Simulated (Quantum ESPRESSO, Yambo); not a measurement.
# Excitons of RbCl (Pm-3m): kernels and approximations, part 3 of 3

Aim: the absorption spectrum of RbCl (Pm-3m) with electron-hole interaction, and what each part of the kernel does.

Quantum ESPRESSO 7.5 and Yambo 5.3.0; LDA and many-body steps on it, plane waves. Known limits of the many-body steps: not at the basis limit; no spin-orbit coupling; coarse k mesh; bindings not settled in the k mesh.

So far. Step 10 (Finite momentum (q 3)): The lowest state lies at 6.857 eV.

**12. Window without empty bands**

Level of this step: Bethe-Salpeter equation on LDA with a scissors shift, plane waves, norm-conserving pseudopotentials (Yambo).

bse10.in

```
optics
bss
bse
em1s
dipoles
rim_cut
RandQpts= 1000000
RandGvec= 1 RL
Chimod= "HARTREE"
BSKmod= "SEX"
BSEmod= "resonant"
BSSmod= "d"
BSENGexx= 30 Ry
BSENGBlk= 6 Ry
% BSEQptR
 1 | 1 |
%
% BSEBands
 7 | 8 |
%
% BEnRange
 0 | 11 | eV
%
% BDmRange
 0.1 | 0.1 | eV
%
BEnSteps= 111
% BLongDir
 1 | 0 | 0 |
%
% BndsRnXs
 1 | 72 |
%
NGsBlkXs= 6 Ry
% LongDrXs
 1 | 1 | 1 |
%
% KfnQP_E
 3.094 | 1.0 | 1.0 |
%
WRbsWF
```

Run with:

```
OMP_NUM_THREADS=1 mpirun -n 4 yambo -F bse10.in -J bse10,bse3_W -C bse10 > bse10.log
```

What it wrote:

```text
 Yambo, version 5.3.0

 [02] CORE Variables Setup
 =========================

  [... cell, symmetries and grids as in the set-up ...]

  [02.05] Energies & Occupations
  ==============================

  [X] === General ===
  [X] Electronic Temperature                        :  0.000000  0.000000 [eV K]
  [X] Bosonic    Temperature                        :  0.000000  0.000000 [eV K]
  [X] Finite Temperature mode                       : no
  [X] El. density                                   :  0.26240E+24 [cm-3]
  [X] Fermi Level                                   :  2.403664 [eV]

  [X] === Gaps and Widths ===
  [X] Conduction Band Min                           :  4.523523 [eV]
  [X] Valence Band Max                              :  0.000000 [eV]
  [X] Filled Bands                                  :   8
  [X] Empty Bands                                   :    9  146
  [X] Direct Gap                                    :  4.620108 [eV]
  [X] Direct Gap localized at k                     :  1
  [X] Indirect Gap                                  :  4.523523 [eV]
  [X] Indirect Gap between kpts                     :   6   1
  [X] Last valence band width                       :  1.274459 [eV]
  [X] 1st conduction band width                     :  4.785689 [eV]

 [03] Transferred momenta grid and indexing
 ==========================================

 IBZ Q-points                                      :  10
 BZ  Q-points                                      :   64

 K/Q-points units:
 rlu = crystal or reduced units; cc = cartesian coordinates; iku = interal k-units

 Q [ 1]         [rlu]:  0.000000  0.000000  0.000000
 Q [ 2]         [rlu]:  0.000000  0.000000  0.250000
 Q [ 3]         [rlu]:  0.000000  0.000000 -0.500000
[...]
[K+QP] Bosonic    Temperature                     :  0.000000  0.000000 [eV K]
  [K+QP] Finite Temperature mode                    : no
  [K+QP] El. density                                :  0.26240E+24 [cm-3]
  [K+QP] Fermi Level                                :  0.000000 [eV]

  [K+QP] === Gaps and Widths ===
  [K+QP] Conduction Band Min                        :  4.523523 [eV]
  [K+QP] Valence Band Max                           :  0.000000 [eV]
  [K+QP] Filled Bands                               :   8
  [K+QP] Empty Bands                                :    9  146
  [K+QP] Direct Gap                                 :  4.620108 [eV]
  [K+QP] Direct Gap localized at k                  :  1
  [K+QP] Indirect Gap                               :  4.523523 [eV]
  [K+QP] Indirect Gap between kpts                  :   6   1
  [K+QP] Last valence band width                    :  1.274459 [eV]
  [K+QP] 1st conduction band width                  :  4.785689 [eV]

  [coarse-grid] Minimum Bare Gap        [ev]:  4.523523
  [coarse-grid] Minimum Gap Correction  [ev]:  0.000000

  Eqp @ K [ 1]
  -24.48479 -12.32794  -8.39288  -8.39288  -8.39288  -0.09658  -0.09658  -0.09658
    4.52352   5.92770   5.92770  10.82938  10.82938  10.82938  13.67589  13.67589
  Eqp @ K [ 2]
  -24.46620 -12.33985  -8.51570  -8.35602  -8.35602  -0.95487  -0.15351  -0.15351
[...]
Eqp @ K [ 3]
[...]
Eqp @ K [ 8]
[...]
Eqp @ K [ 9]
[...]
7.20402   8.05742   8.71266   8.71266  10.68984  10.68984  13.21565  13.29220
    9.30921   9.30921   9.30921   9.53342   9.53342   9.53342  13.40076  13.40076

 [06] Dipoles
 ============

  [06.01] Setup: observables and procedures
  =========================================

  [WARNING] [r,Vnl^pseudo] included in position and velocity dipoles.

  [WARNING] In case H contains other non local terms, these are neglected

 [07] Static Dielectric Matrix
 =============================

[ERROR] STOP signal received while in[08.01.01] Transition pre-analysis @q1
[ERROR] The whole BSE has zero dimension !
```

The run stopped with an error.

The program's words: [ERROR] STOP signal received while in[08.01.01] Transition pre-analysis @q1 [ERROR] The whole BSE has zero dimension !

The fault put into this input: window without empty bands.

**13. Empty states on the mesh, 6×6×6 mesh, 43 bands**

This step: Quantum ESPRESSO 7.5; DFT, LDA, plane waves, norm-conserving pseudopotentials.

pw.in

```
&control
  calculation = 'nscf'
  prefix = 'x'
  outdir = 'o'
  pseudo_dir = 'pseudo'
/
&system
  ibrav = 0
  nat = 2
  ntyp = 2
  ecutwfc = 48.0
  nbnd = 43
  force_symmorphic = .true.
/
&electrons
  conv_thr = 1e-9
  electron_maxstep = 80
  diago_full_acc = .true.
  diago_thr_init = 5e-6
/
ATOMIC_SPECIES
  Rb 85.468 Rb.upf
  Cl 35.45 Cl.upf
CELL_PARAMETERS angstrom
  3.9359705100 0.0000000000 0.0000000000
  0.0000000000 3.9359705100 0.0000000000
  0.0000000000 0.0000000000 3.9359705100
ATOMIC_POSITIONS crystal
  Rb 0.0000000000 0.0000000000 0.0000000000
  Cl 0.5000000000 0.5000000000 0.5000000000
K_POINTS automatic
  6 6 6 0 0 0
```

Run with:

```
OMP_NUM_THREADS=1 mpirun -n 4 pw.x -nk 4 -in pw.in > pw.out
```

What it wrote:

```text
[banner, memory and clock lines left out]
Program PWSCF v.7.5 starts

     Atomic positions and unit cell read from directory:
     o/x.save/

     Message from routine setup:
     using ibrav=0 with symmetry is DISCOURAGED, use correct ibrav instead

     G-vector sticks info

     bravais-lattice index     =            0
     lattice parameter (alat)  =       7.4379  a.u.
     unit-cell volume          =     411.4832 (a.u.)^3
     number of atoms/cell      =            2
     number of atomic types    =            2
     number of electrons       =        16.00
[...]
37.3228  39.0367  39.0367

          k = 0.0000 0.0000 0.1667 (  2305 PWs)   bands (ev):

[...]
38.1246  38.1246  38.2161

          k = 0.0000 0.0000 0.3333 (  2316 PWs)   bands (ev):

[...]
24.1235  24.4860  24.4860  28.0051  29.7315  29.8952  29.8952  29.9860
    30.9751  31.2732  31.2732  34.0803  34.3079  34.3079  35.1886  36.3835
    37.3293  37.3293  37.4792

          k = 0.0000 0.0000-0.5000 (  2360 PWs)   bands (ev):

     [... further k-points ...]

     highest occupied, lowest unoccupied level (ev):     2.4037    6.9272

     XML data file, pseudopotentials, collected wavefunctions
```

Wall time 4.2 s (4 MPI ranks); peak memory 0.25 GiB; 16 s of CPU time.

Numbers from this step:

- gap: 4.524 eV
- k of the valence top: 0, -0.5, -0.5
- k of the conduction bottom: 0, 0, 0
- least direct gap: 4.620 eV
- k points computed: 20
- lowest point of the top converged band, above the valence top: 34.40 eV

On this mesh the gap is 4.524 eV.

**14. Conversion and set-up**

This step: Yambo 5.3.0; conversion and set-up on LDA, plane waves, norm-conserving pseudopotentials.

Run with:

```
(cd o/x.save; p2y > p2y.log; mv SAVE ../..); yambo > setup.log
```

What it wrote:

```text
 Yambo, version 5.3.0

 [02] CORE Variables Setup
 =========================

  [02.01] Unit cells
  ==================

  Cell kind             :  CUB
  Atoms in the cell     :  Rb  Cl
  number of Rb atoms    :  1
  number of Cl atoms    :  1

  List of atomic masses
  Mass of Rb    :  85.46800
  Mass of Cl    :  35.45000

  List of atomic coordinates    : [cc]
  Rb1       :  0.000000  0.000000  0.000000  order 1
  Cl1       :  3.718953  3.718953  3.718953  order 2

  Alat factors          :  7.437906  7.437906  7.437906 [a.u.]
  Direct lattice volume :  411.4832 [a.u.]
[...]
K/Q-points units:
 rlu = crystal or reduced units; cc = cartesian coordinates; iku = interal k-units

 Q [ 1]         [rlu]:  0.000000  0.000000  0.000000
 Q [ 2]         [rlu]:  0.000000  0.000000  0.166667
 Q [ 3]         [rlu]:  0.000000  0.000000  0.333333
[...]
Q [ 8]         [rlu]:  0.000000  0.333333  0.333333
 Q [ 9]         [rlu]:  0.000000  0.333333 -0.500000
 Q [10]         [rlu]:  0.000000 -0.500000 -0.500000
     [... 8 further rows ...]
 Q [19]         [rlu]:  0.333333 -0.500000 -0.500000
 Q [20]         [rlu]: -0.500000 -0.500000 -0.500000

  [03.01] X indexes
  =================

   [03.01.01] Sigma indexes
   ========================

 [06] Game Over & Game summary
```

**15. k mesh (6×6×6)**

This step: Bethe-Salpeter equation on LDA with a scissors shift, plane waves, norm-conserving pseudopotentials.

bse12.in, as its differences from bse10.in of step 12:

```diff
@@ -13,3 +13,3 @@
 BSENGexx= 30 Ry
-BSENGBlk= 6 Ry
+BSENGBlk= 4 Ry
 % BSEQptR
@@ -18,3 +18,3 @@
 % BSEBands
- 7 | 8 |
+ 6 | 14 |
 %
@@ -31,5 +31,5 @@
 % BndsRnXs
- 1 | 72 |
+ 1 | 43 |
 %
-NGsBlkXs= 6 Ry
+NGsBlkXs= 4 Ry
 % LongDrXs
```

Run with:

```
OMP_NUM_THREADS=1 mpirun -n 4 yambo -F bse12.in -J bse12 -C bse12 > bse12.log
```

What it wrote:

```text
 Yambo, version 5.3.0

 [02] CORE Variables Setup
 =========================

  [... cell, symmetries and grids as in the set-up ...]

  [02.05] Energies & Occupations
  ==============================

  [X] === General ===
  [X] Electronic Temperature                        :  0.000000  0.000000 [eV K]
  [X] Bosonic    Temperature                        :  0.000000  0.000000 [eV K]
  [X] Finite Temperature mode                       : no
  [X] El. density                                   :  0.26240E+24 [cm-3]
[...]
[08.01.04] Independent Particles properties @q1
   ===============================================

   ==========================================================

   [BSE] Exchange components :  1213
   [BSE] Correlation components :   81  301

    [08.01.05.01] Screened interaction header I/O
    =============================================

    [08.01.05.02] Main kernel loop
    ==============================

    [08.01.05.03] Wave-Function Phases
    ==================================

    [BSE] WF phases found       :  53.76157 [o/o]

   [08.01.06] BSE solver(s) @q1
   ============================

   [08.01.07] Diago Solver @q1
   ===========================

 [11] Game Over & Game summary
```

Numbers from this step:

* transitions in the window: 3888
* direct gap of the transition levels: 7.714 eV
* lowest state: 6.989 eV
* first strong exciton (over a fiftieth of the strongest listed): 6.989 eV
* binding of the lowest state below the direct gap: 0.7250 eV
* Coulomb term of one mesh cell: 0.6680 eV

The binding is 1.1 times the screened Coulomb term of one mesh cell (0.67 eV), so it is not shown settled.

The lowest state lies at 6.989 eV, 0.725 eV under the direct gap.

**16. The runs together**

```tsv
run	mesh	transitions	broadening (eV)	direct gap (eV)	lowest state (eV)	binding (eV)	mesh cell's term (eV)	tallest peak (eV)	height
excitons	4×4×4	1152	0.1	7.714	6.761	0.954	0.993	7.80	9.97
levels from G0W0	4×4×4	1152	0.1	7.714	6.765	0.949	0.993	7.90	10.1
triplet (no exchange term)	4×4×4	1152	0.1	7.714	6.701	1.013	0.993	-	-
beyond Tamm-Dancoff	4×4×4	1152	0.1	7.714	6.759	0.955	0.993	7.80	9.82
finite momentum (q 2)	4×4×4	1152	0.1	-	6.808	-	-	9.10	5.31
finite momentum (q 3)	4×4×4	1152	0.1	-	6.857	-	-	-	-
RPA with local fields (no direct term)	4×4×4	1152	0.1	7.714	-	-	-	10.50	4.09
k mesh (6×6×6)	6×6×6	3888	0.1	7.714	6.989	0.725	0.668	8.90	6.46
```

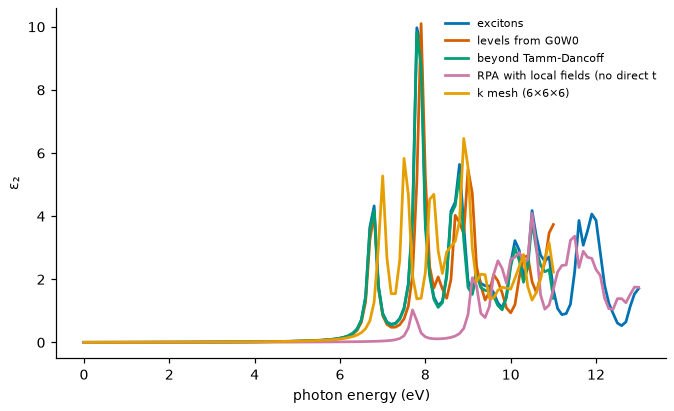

The spectra of the runs.

**17. Summary of results**

```json
{
 "excitons": "lowest state 6.761 eV (not settled in the k mesh)",
 "levels from G0W0": "lowest state 6.765 eV (not settled in the k mesh)",
 "triplet (no exchange term)": "lowest state 6.701 eV (not settled in the k mesh)",
 "beyond Tamm-Dancoff": "lowest state 6.759 eV (not settled in the k mesh)",
 "finite momentum (q 2)": "lowest state 6.808 eV (not settled in the k mesh)",
 "finite momentum (q 3)": "lowest state 6.857 eV (not settled in the k mesh)",
 "RPA with local fields (no direct term)": "tallest peak 10.5 eV",
 "k mesh (6×6×6)": "lowest state 6.989 eV (not settled in the k mesh)"
}
```

What this shows: On the 4×4×4 mesh the lowest exciton lies at 6.761 eV, 0.954 eV below the direct gap; one cell of the mesh carries a screened Coulomb term of 0.99 eV, so this binding is not shown settled. Levels from G0W0, against «excitons (4×4×4)»: the lowest state stays within 0.01 eV (keys changed: BEnRange, BEnSteps and KfnQP_E). Triplet (no exchange term), against «excitons (4×4×4)»: the lowest state moves by −0.059 eV (keys changed: BSENGexx, BEnRange and BEnSteps). Triplets are dark. Beyond Tamm-Dancoff, against «excitons (4×4×4)»: the lowest state stays within 0.01 eV (keys changed: BSEmod, BEnRange and BEnSteps). Finite momentum (q 2), against «excitons (4×4×4)»: the lowest state moves by +0.047 eV (keys changed: BSEQptR, BEnRange and BEnSteps). Finite momentum (q 3), against «excitons (4×4×4)»: the lowest state moves by +0.097 eV (keys changed: BSEQptR, BEnRange and BEnSteps). RPA with local fields (no direct term), against «excitons (4×4×4)»: the tallest peak goes from 7.80 eV to 10.50 eV (keys changed: BSKmod, BSSmod and BSHayTrs). k mesh (6×6×6), against «excitons (4×4×4)»: the lowest state moves by +0.229 eV (keys changed: BndsRnXs, NGsBlkXs, BSENGBlk, BEnRange, BEnSteps and the mesh). A rigid shift treats all transitions alike. In the G0W0 table the openings from the upper filled bands to the empty bands at the same k run from +3.04 to +3.96 eV (median +3.35), where the shift is +3.09 eV, so peaks stand off by such differences. Lines within a few meV of each other can be one level split by numerical noise, or distinct levels. Screening is static and electronic alone, and only transitions inside the band window count. The 4×4×4 mesh is coarse for this cell, which bears on the long-range parts of exchange and screening. The many-body steps are scalar-relativistic: spin-orbit coupling is not in them.

[Paths, hosts, dates, memory and timing lines, banners, echoed tables and standing remarks are left out of the program output.]

[Logs are printed without paths, hosts, clocks, repeated set-up lines and the standing remarks that a program may print on its own settings, such as how far it seeks lower states.]

[Runs of the session that timed out or met a known fault of the program may be left out.]

[Hosts, paths, dates, database ids (printed as entryN), source tags and the programs' standing remarks are cut or masked in the printed files.]
